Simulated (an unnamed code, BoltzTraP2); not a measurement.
**GaP: deformation potentials from strained cells**

Wanted: volume and shear deformation potentials of GaP, with elastic constants from the same runs.

Program: the unnamed code. Level of theory: DFT LDA, scalar-relativistic, plane waves, PAW. Results are calculated unless marked as measured.

### 1. The starting structure

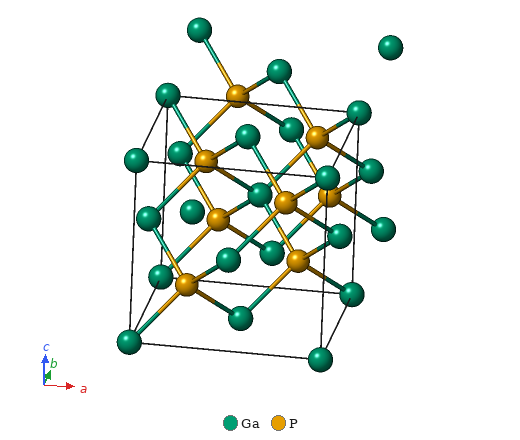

The cell as given, slightly off an axis (gallium teal, phosphorus orange). 1×2×1 cells are drawn. This picture shows the conventional cell, with its axes. Bonds to atoms that aren't drawn are left out. Some periodic images of atoms are drawn too.

Coordinates:

```cif
data_structure
_symmetry_space_group_name_H-M 'F-43m'
_symmetry_Int_Tables_number 216
_cell_length_a 5.4505
_cell_length_b 5.4505
_cell_length_c 5.4505
_cell_angle_alpha 90.000
_cell_angle_beta 90.000
_cell_angle_gamma 90.000
_cell_volume 161.92
loop_
_atom_site_label
_atom_site_type_symbol
_atom_site_symmetry_multiplicity
_atom_site_Wyckoff_symbol
_atom_site_fract_x
_atom_site_fract_y
_atom_site_fract_z
_atom_site_occupancy
Ga1 Ga 4 a 0.00000 0.00000 0.00000 1
P1 P 4 c 0.25000 0.25000 0.25000 1
```

### 2. Run at the given cell

The cell keeps its given size, so that the results do not carry the functional's error in volume. Symmetry or small forces leave the ions in place.

File input.yaml:

```yaml
crystal:
  lattice:
    - [0.0, 2.72525, 2.72525]
    - [2.72525, 0.0, 2.72525]
    - [2.72525, 2.72525, 0.0]
  atoms:
    - { symbol: Ga, position: [0.0, 0.0, 0.0] }
    - { symbol: P, position: [0.75, 0.75, 0.75] }
kpoints:
  mp_grid: { grid: [8, 8, 8] }
hamiltonian:
  xc: lda
scf:
  occupations: { method: gaussian, width: 0.02 }
output:
  forces: true
  stress: true
  eigenvalues: true
  populations: true
```

On the command line:

```
> dft run input.yaml --threads 4 --pin off --max-ram 9216MiB --backend cpu --events-out ev --progress --plain --runs-dir out
```

Numbers of over 12 decimals in the logs are rounded to 6 here.

Log:

```text
Engine: dft, aarch64-unknown-linux-gnu
Pseudopotentials: kind: paw
Pseudopotential: Ga, paw, valence charge 13, recommended cutoff 420 eV (normal), Ga.paw
Pseudopotential: P, paw, valence charge 5, recommended cutoff 420 eV (normal), P.paw
Functional definition: SPW92
  exchange = slater_x
  correlation = pw_c
Crystal: 2 atoms, lattice volume = 40.481 Å³
Basis set: ecut = 420 eV, 749 PW (Γ)
[...]
k-point 1: bands = [... 5 lower, -5.4762, 5.1631, 6.6069, 6.6069, 9.1204, 10.9795, 10.9795, 11.1779]
  k-point 2: bands = [... 5 lower, -4.9014, 2.9037, 6.1692, 6.1692, 8.8286, 11.4879, 11.4879, 13.0179]
  k-point 28: bands = [... 5 lower, -2.5836, 0.1961, 3.2200, 3.3672, 11.4297, 11.6027, 12.7992, 12.8416]
--- Löwdin populations: 2 sites ---
  site symbol       q [e]
     0     Ga     12.9939
     1      P      4.9563
  spilling = 0.002765 (of n_electrons = 18.000000)
[key lines of the parts left out:]
SCF converged after 6 iterations
Free energy (F): -4433.754006 eV
Fermi energy:    7.586280 eV
P = ⅓ Tr σ = -2.7492 GPa (-27.492 kbar)
```

Run time: 0.64 s. Hardware: 4 threads of Arm Neoverse V2, shared host; peak memory 0.31 GiB; 2 s of CPU time.

Numbers from this step:

```yaml
free_energy: -4433.7540 eV
pressure: -2.749 GPa
energy_per_atom: -2216.8770 eV
volume_per_atom: 20.24 Å³
vbm_k: 0, 0, 0
cbm_k: 0, 0.375, 0.375
gap_on_the_ground_state_mesh: 1.491 eV
direct_gap_on_the_ground_state_mesh: 1.609 eV
```

At this level the gap is 1.49 eV on the k-mesh of the self-consistent run, which can miss the band edges.

### 3. Effective masses

The curvature is taken from levels at small steps around each extremum, in 13 directions and at two step lengths.

input.yaml, the sections that differ from step 2:

```yaml
scf:
  occupations: { method: gaussian, width: 0.01 }
  n_extra_bands: 8
output:
  eigenvalues: true
  eigenstates:
    kpoints:
      - [0.0, 0.42656266, 0.42656266]
      - [0.0, 0.430032556, 0.430032556]
      - [0.003469896, 0.42656266, 0.430032556]
      - [0.003469896, 0.430032556, 0.42656266]
      - [0.002453587, 0.429016247, 0.431469834]
      - [-0.002453587, 0.429016247, 0.42656266]
      - [0.002453587, 0.431469834, 0.429016247]
      - [-0.002453587, 0.42656266, 0.429016247]
      [... 204 more points cut here ...]
checkpoint:
  read: start.run
  write: ck
  compress: false
  write_wavefunctions: false
  write_every: 100000
# crystal, kpoints, hamiltonian: as in step 2
```

Log:

```text
[...]
Crystal: 2 atoms, lattice volume = 40.481 Å³
Basis set: ecut = 420 eV, 749 PW (Γ)
Bands: 17, of which v1, the nominal top of the filled ones, is band 9 counted from 1 (8 counted from 0)
Symmetry: 24 space group operations
[...]
k-points: 29 of 512 (time reversal used)
[...]
--- Band table (eV; the first three rows and the last of 29) ---
  k-point 0: bands = [... 5 lower, -5.6783, 6.8411, 6.8411, 6.8411, 8.4498, 10.6273, 10.6273, 10.6273, ... 4 higher]
  k-point 1: bands = [... 5 lower, -5.4762, 5.1631, 6.6069, 6.6069, 9.1204, 10.9795, 10.9795, 11.1779, ... 4 higher]
  k-point 2: bands = [... 5 lower, -4.9014, 2.9037, 6.1692, 6.1692, 8.8286, 11.4878, 11.4878, 13.0179, ... 4 higher]
  k-point 28: bands = [... 5 lower, -2.5836, 0.1961, 3.2200, 3.3672, 11.4297, 11.6027, 12.7992, 12.8415, ... 4 higher]
[key lines of the parts left out:]
SCF converged after 3 iterations
Free energy (F): -4433.754006 eV
Fermi energy:    7.586360 eV
```

It took 2.5 s on 4 threads; peak memory 0.32 GiB.

Numbers from this step:

- gap: 1.438 eV
- least direct gap at the extrema: 1.609 eV

Principal masses from central differences at 0.008 and 0.03 1/Å; none where several bands meet, where no mass tensor could be fitted or where the gap at the point is too small for a parabola. Band extrema:

```tsv
band	point	k1	k2	k3	valleys in the zone	degeneracy	E - E_VBM (eV)	direct gap there (eV)	m1 (m_e)	m2 (m_e)	m3 (m_e)	DOS mass of one valley (m_e)	conductivity mass (m_e)	non-parabolicity (1/eV)
conduction	Γ-X 0.85	0	0.4266	0.4266	6	1	1.438	4.056	0.224	0.224	1.06	0.376	0.304	-
conduction	L	0	0	-0.5	4	1	1.5	2.63	0.129	0.129	1.8	0.31	0.186	-
conduction	Γ	0	0	0	1	1	1.609	1.609	0.103	0.103	0.103	0.103	0.103	0.088
valence	Γ	0	0	0	1	3	0	1.609	-	-	-	-	-	-
```

The refined gap is 1.438 eV, 52 meV under the value on the ground-state mesh, which misses an extremum. The valence top is threefold here, which spin–orbit coupling would split.

### 4. Strained cell: uniform, +0.5 %

Uniform scaling of the cell gives the volume potentials and the stiffness against it.

The cell differs from the one that the last finished run ended in (a 3.854 → 3.873 Å, b 3.854 → 3.873 Å, c 3.854 → 3.873 Å).

File input.yaml:

```yaml
crystal:
  lattice:
    - [0.0, 2.73887625, 2.73887625]
    - [2.73887625, 0.0, 2.73887625]
    - [2.73887625, 2.73887625, 0.0]
  atoms:
    - { symbol: Ga, position: [0.0, 0.0, 0.0] }
    - { symbol: P, position: [0.75, 0.75, 0.75] }
kpoints:
  mp_grid: { grid: [8, 8, 8] }
hamiltonian:
  xc: lda
scf:
  occupations: { method: gaussian, width: 0.01 }
  n_extra_bands: 8
output:
  forces: true
  stress: true
  eigenvalues: true
  eigenstates:
    kpoints:
      - [0.0, 0.42656266, 0.42656266]
      - [0.42656266, 0.0, 0.42656266]
      - [0.42656266, 0.42656266, 0.0]
      - [0.0, 0.5, 0.0]
      - [0.5, 0.0, 0.0]
      - [0.0, 0.0, 0.5]
      - [0.5, 0.5, 0.5]
      - [0.0, 0.0, 0.0]
      - [0.0, 0.0, 0.0]
  write_potential: true
  volumetric_format: npy
```

Log:

```text
[...]
Crystal: 2 atoms, lattice volume = 41.091 Å³
Basis set: ecut = 420 eV, 821 PW (Γ)
Bands: 17, of which v1, the nominal top of the filled ones, is band 9 counted from 1 (8 counted from 0)
Symmetry: 24 space group operations
[...]
k-points: 29 of 512 (time reversal used)
[...]
k-point 0: bands = [... 5 lower, -5.7543, 6.6535, 6.6535, 6.6535, 8.1394, 10.4430, 10.4430, 10.4430, ... 4 higher]
  k-point 1: bands = [... 5 lower, -5.5560, 4.9759, 6.4251, 6.4251, 8.8510, 10.7885, 10.7885, 10.9584, ... 4 higher]
  k-point 2: bands = [... 5 lower, -4.9926, 2.7478, 5.9960, 5.9960, 8.5888, 11.2920, 11.2920, 12.7547, ... 4 higher]
  k-point 28: bands = [... 5 lower, -2.7338, 0.0722, 3.1025, 3.2514, 11.2373, 11.3497, 12.5659, 12.6559, ... 4 higher]
[key lines of the parts left out:]
SCF converged after 6 iterations
Free energy (F): -4433.741356 eV
Fermi energy:    7.380548 eV
P = ⅓ Tr σ = -3.8697 GPa (-38.697 kbar)
```

Run time: 0.86 s. Hardware: 4 threads; peak memory 0.31 GiB.

From the run's Fermi level; bands 1 to 9 are filled. Levels at the listed points:

```tsv
k1	k2	k3	band 7 (eV)	band 8 (eV)	band 9 (eV)	band 10 (eV)	band 11 (eV)	band 12 (eV)
0	0.4266	0.4266	-7.066	-3.294	-3.294	0.7354	1.266	8.867
0.4266	0	0.4266	-7.066	-3.294	-3.294	0.7354	1.266	8.867
0.4266	0.4266	0	-7.066	-3.294	-3.294	0.7354	1.266	8.867
0	0.5	0	-7.358	-1.835	-1.835	0.7271	3.9	3.9
0.5	0	0	-7.358	-1.835	-1.835	0.7271	3.9	3.9
0	0	0.5	-7.358	-1.835	-1.835	0.7271	3.9	3.9
0.5	0.5	0.5	-7.358	-1.835	-1.835	0.7271	3.9	3.9
0	0	0	-0.7271	-0.7271	-0.7271	0.7589	3.062	3.062
0	0	0	-0.7271	-0.7271	-0.7271	0.7589	3.062	3.062
```

The pressure is -3.87 GPa.

The run ends at a pressure of -3.87 GPa.

### 5. Strained cell: uniform, -0.5 %

The same strain reversed: the difference of the two runs gives the linear term.

The cell differs from the one that the last finished run ended in (a 3.873 → 3.835 Å, b 3.873 → 3.835 Å, c 3.873 → 3.835 Å).

input.yaml, as its differences from that of step 4:

```diff
@@ -2,5 +2,5 @@
   lattice:
-    - [0.0, 2.73887625, 2.73887625]
-    - [2.73887625, 0.0, 2.73887625]
-    - [2.73887625, 2.73887625, 0.0]
+    - [0.0, 2.71162375, 2.71162375]
+    - [2.71162375, 0.0, 2.71162375]
+    - [2.71162375, 2.71162375, 0.0]
   atoms:
```

Log:

```text
[...]
Crystal: 2 atoms, lattice volume = 39.877 Å³
Basis set: ecut = 420 eV, 749 PW (Γ)
Bands: 17, of which v1, the nominal top of the filled ones, is band 9 counted from 1 (8 counted from 0)
Symmetry: 24 space group operations
[...]
k-points: 29 of 512 (time reversal used)
[...]
k-point 0: bands = [... 5 lower, -5.6012, 7.0322, 7.0322, 7.0322, 8.7654, 10.8147, 10.8147, 10.8147, ... 4 higher]
  k-point 1: bands = [... 5 lower, -5.3949, 5.3529, 6.7924, 6.7924, 9.3936, 11.1737, 11.1737, 11.4035, ... 4 higher]
  k-point 2: bands = [... 5 lower, -4.8086, 3.0620, 6.3459, 6.3459, 9.0723, 11.6870, 11.6870, 13.2866, ... 4 higher]
  k-point 28: bands = [... 5 lower, -2.4306, 0.3224, 3.3397, 3.4852, 11.6256, 11.8594, 13.0305, 13.0359, ... 4 higher]
[key lines of the parts left out:]
SCF converged after 6 iterations
Free energy (F): -4433.762137 eV
Fermi energy:    7.765743 eV
P = ⅓ Tr σ = -1.5408 GPa (-15.408 kbar)
```

Run time: 0.87 s. Hardware: 4 threads; peak memory 0.31 GiB.

From the run's Fermi level; bands 1 to 9 are filled. Levels at the listed points:

```tsv
k1	k2	k3	band 7 (eV)	band 8 (eV)	band 9 (eV)	band 10 (eV)	band 11 (eV)	band 12 (eV)
0	0.4266	0.4266	-7.184	-3.402	-3.402	0.6795	1.23	9.042
0.4266	0	0.4266	-7.184	-3.402	-3.402	0.6795	1.23	9.042
0.4266	0.4266	0	-7.184	-3.402	-3.402	0.6795	1.23	9.042
0	0.5	0	-7.535	-1.886	-1.886	0.8127	3.887	3.887
0.5	0	0	-7.535	-1.886	-1.886	0.8127	3.887	3.887
0	0	0.5	-7.535	-1.886	-1.886	0.8127	3.887	3.887
0.5	0.5	0.5	-7.535	-1.886	-1.886	0.8127	3.887	3.887
0	0	0	-0.7336	-0.7336	-0.7336	0.9996	3.049	3.049
0	0	0	-0.7336	-0.7336	-0.7336	0.9996	3.049	3.049
```

The pressure is -1.54 GPa.

The run ends at a pressure of -1.54 GPa.

### 6. Strained cell: along z, +0.5 %

A stretch along z lowers the symmetry: it can split degenerate edges and shift valleys on the z axis against those on x and y.

The cell differs from the one that the last finished run ended in (a 3.835 → 3.864 Å, b 3.835 → 3.864 Å, c 3.835 → 3.854 Å).

input.yaml, as its differences from that of step 5:

```diff
@@ -2,5 +2,5 @@
   lattice:
-    - [0.0, 2.71162375, 2.71162375]
-    - [2.71162375, 0.0, 2.71162375]
-    - [2.71162375, 2.71162375, 0.0]
+    - [0.0, 2.72525, 2.73887625]
+    - [2.72525, 0.0, 2.73887625]
+    - [2.72525, 2.72525, 0.0]
   atoms:
```

Log:

```text
[...]
Crystal: 2 atoms, lattice volume = 40.683 Å³
Basis set: ecut = 420 eV, 805 PW (Γ)
Bands: 17, of which v1, the nominal top of the filled ones, is band 9 counted from 1 (8 counted from 0)
Symmetry: 8 space group operations
[...]
k-points: 59 of 512 (time reversal used)
[...]
k-point 0: bands = [... 5 lower, -5.7038, 6.7590, 6.7874, 6.7874, 8.3456, 10.5620, 10.5620, 10.5732, ... 4 higher]
  k-point 1: bands = [... 5 lower, -5.5029, 5.1004, 6.5344, 6.5575, 9.0302, 10.9132, 10.9169, 11.1054, ... 4 higher]
  k-point 2: bands = [... 5 lower, -4.9319, 2.8515, 6.0954, 6.1269, 8.7481, 11.4157, 11.4289, 12.9299, ... 4 higher]
  k-point 58: bands = [... 5 lower, -2.7417, -0.0704, 4.1097, 4.1097, 8.3081, 8.4922, 17.1688, 17.1688, ... 4 higher]
[key lines of the parts left out:]
SCF converged after 6 iterations
Free energy (F): -4433.750125 eV
Fermi energy:    7.524361 eV
P = ⅓ Tr σ = -3.1320 GPa (-31.320 kbar)
```

Wall time 1.3 s (4 threads); peak memory 0.34 GiB; 4.7 s of CPU time.

From the run's Fermi level; bands 1 to 9 are filled. Levels at the listed points:

```tsv
k1	k2	k3	band 7 (eV)	band 8 (eV)	band 9 (eV)	band 10 (eV)	band 11 (eV)	band 12 (eV)
0	0.4266	0.4266	-7.111	-3.36	-3.356	0.6859	1.227	8.862
0.4266	0	0.4266	-7.111	-3.36	-3.356	0.6859	1.227	8.862
0.4266	0.4266	0	-7.144	-3.325	-3.325	0.7289	1.26	8.911
0	0.5	0	-7.433	-1.889	-1.848	0.7378	3.861	3.898
0.5	0	0	-7.433	-1.889	-1.848	0.7378	3.861	3.898
0	0	0.5	-7.433	-1.889	-1.848	0.7378	3.861	3.898
0.5	0.5	0.5	-7.433	-1.889	-1.848	0.7378	3.861	3.898
0	0	0	-0.7654	-0.7369	-0.7369	0.8212	3.038	3.038
0	0	0	-0.7654	-0.7369	-0.7369	0.8212	3.038	3.038
```

The run ends at a pressure of -3.13 GPa.

### 7. Strained cell: along z, -0.5 %

The opposite sign, so that central differences cancel the even orders.

The cell differs from the one that the last finished run ended in (a 3.864 → 3.844 Å, b 3.864 → 3.844 Å, γ 59.8 → 60.2°).

input.yaml, as its differences from that of step 6:

```diff
@@ -2,4 +2,4 @@
   lattice:
-    - [0.0, 2.72525, 2.73887625]
-    - [2.72525, 0.0, 2.73887625]
+    - [0.0, 2.72525, 2.71162375]
+    - [2.72525, 0.0, 2.71162375]
     - [2.72525, 2.72525, 0.0]
```

Log:

```text
[...]
Crystal: 2 atoms, lattice volume = 40.278 Å³
Basis set: ecut = 420 eV, 749 PW (Γ)
Bands: 17, of which v1, the nominal top of the filled ones, is band 9 counted from 1 (8 counted from 0)
Symmetry: 8 space group operations
[...]
k-points: 59 of 512 (time reversal used)
[...]
k-point 0: bands = [... 5 lower, -5.6527, 6.8949, 6.8949, 6.9233, 8.5543, 10.6822, 10.6934, 10.6934, ... 4 higher]
  k-point 1: bands = [... 5 lower, -5.4492, 5.2261, 6.6568, 6.6801, 9.2111, 11.0406, 11.0465, 11.2536, ... 4 higher]
  k-point 2: bands = [... 5 lower, -4.8706, 2.9563, 6.2119, 6.2436, 8.9093, 11.5471, 11.5607, 13.1072, ... 4 higher]
  k-point 58: bands = [... 5 lower, -2.6145, 0.0530, 4.1550, 4.1550, 8.3686, 8.5460, 17.3658, 17.3658, ... 4 higher]
[key lines of the parts left out:]
SCF converged after 6 iterations
Free energy (F): -4433.757064 eV
Fermi energy:    7.640219 eV
P = ⅓ Tr σ = -2.3561 GPa (-23.561 kbar)
```

Wall time 1.4 s (4 threads); peak memory 0.34 GiB; 4.7 s of CPU time.

From the run's Fermi level; bands 1 to 9 are filled. Levels at the listed points:

```tsv
k1	k2	k3	band 7 (eV)	band 8 (eV)	band 9 (eV)	band 10 (eV)	band 11 (eV)	band 12 (eV)
0	0.4266	0.4266	-7.16	-3.361	-3.357	0.7087	1.25	8.935
0.4266	0	0.4266	-7.16	-3.361	-3.357	0.7087	1.25	8.935
0.4266	0.4266	0	-7.126	-3.393	-3.393	0.6651	1.216	8.976
0	0.5	0	-7.48	-1.894	-1.852	0.7789	3.868	3.907
0.5	0	0	-7.48	-1.894	-1.852	0.7789	3.868	3.907
0	0	0.5	-7.48	-1.894	-1.852	0.7789	3.868	3.907
0.5	0.5	0.5	-7.48	-1.894	-1.852	0.7789	3.868	3.907
0	0	0	-0.7453	-0.7453	-0.717	0.9141	3.042	3.053
0	0	0	-0.7453	-0.7453	-0.717	0.9141	3.042	3.053
```

The run ends at a pressure of -2.36 GPa.

### 8. Strained cell: shear along [111], +0.5 %

A shear along [111] gives the trigonal potential and C44. The ions follow it, since the sublattices can shift against each other.

The cell differs from the one that the last finished run ended in (a 3.844 → 3.873 Å, b 3.844 → 3.873 Å, c 3.854 → 3.873 Å, α 59.9 → 59.3°, β 59.9 → 59.3°, γ 60.2 → 59.3°).

input.yaml, as its differences from that of step 7:

```diff
@@ -2,5 +2,5 @@
   lattice:
-    - [0.0, 2.72525, 2.71162375]
-    - [2.72525, 0.0, 2.71162375]
-    - [2.72525, 2.72525, 0.0]
+    - [0.0272525, 2.73887625, 2.73887625]
+    - [2.73887625, 0.0272525, 2.73887625]
+    - [2.73887625, 2.73887625, 0.0272525]
   atoms:
@@ -32 +32,5 @@
   volumetric_format: npy
+relax:
+  adjacent_minimum: "off"
+  f_tol: 0.002
+  max_steps: 30
```

Log:

```text
[...]
k-point 64: bands = [... 5 lower, -3.6636, 0.1018, 5.7860, 5.7860, 8.4900, 11.5391, 11.5391, 14.9557, ... 4 higher]
--- Relaxed structure (4 steps of the walk, 4 accepted, 0 SCFs on fresh bases) ---
  F+E_penalty+E_count = -4433.75147628 eV   max|allowed force component| = 3.326e-4 eV/Å
  atoms:
    - { symbol: Ga, position: [-0.000614949, -0.000614949, -0.000614949] }
    - { symbol: P, position: [0.750615, 0.750615, 0.750615] }
[key lines of the parts left out:]
SCF converged after 2 iterations
Free energy (F): -4433.751476 eV
Fermi energy:    7.585615 eV
P = ⅓ Tr σ = -2.7377 GPa (-27.377 kbar)
```

Wall time 4.1 s (4 threads); peak memory 0.37 GiB; 15 s of CPU time.

From the run's Fermi level; bands 1 to 9 are filled. Levels at the listed points:

```tsv
k1	k2	k3	band 7 (eV)	band 8 (eV)	band 9 (eV)	band 10 (eV)	band 11 (eV)	band 12 (eV)
0	0.4266	0.4266	-7.138	-3.419	-3.302	0.6838	1.247	8.92
0.4266	0	0.4266	-7.138	-3.419	-3.302	0.6838	1.247	8.92
0.4266	0.4266	0	-7.138	-3.419	-3.302	0.6838	1.247	8.92
0	0.5	0	-7.451	-1.926	-1.868	0.7063	3.821	3.895
0.5	0	0	-7.451	-1.926	-1.868	0.7063	3.821	3.895
0	0	0.5	-7.451	-1.926	-1.868	0.7063	3.821	3.895
0.5	0.5	0.5	-7.484	-1.8	-1.8	0.9044	3.954	3.954
0	0	0	-0.8186	-0.7063	-0.7063	0.8538	2.938	3.103
0	0	0	-0.8186	-0.7063	-0.7063	0.8538	2.938	3.103
```

The relaxation ends 0.3 meV an atom lower, with a largest force component of 3.3e-4 eV/Å.

[end of part 1 of 2]

[Launcher and loader lines and one remark on files are left out of these logs.]

[Logs are printed without paths, hosts, clocks, repeated set-up lines and the standing remarks that a program may print on its own settings, such as how far it seeks lower states.]

[Hosts, paths, dates, database ids (printed as entryN), source tags and the programs' standing remarks are cut or masked in the printed files.]
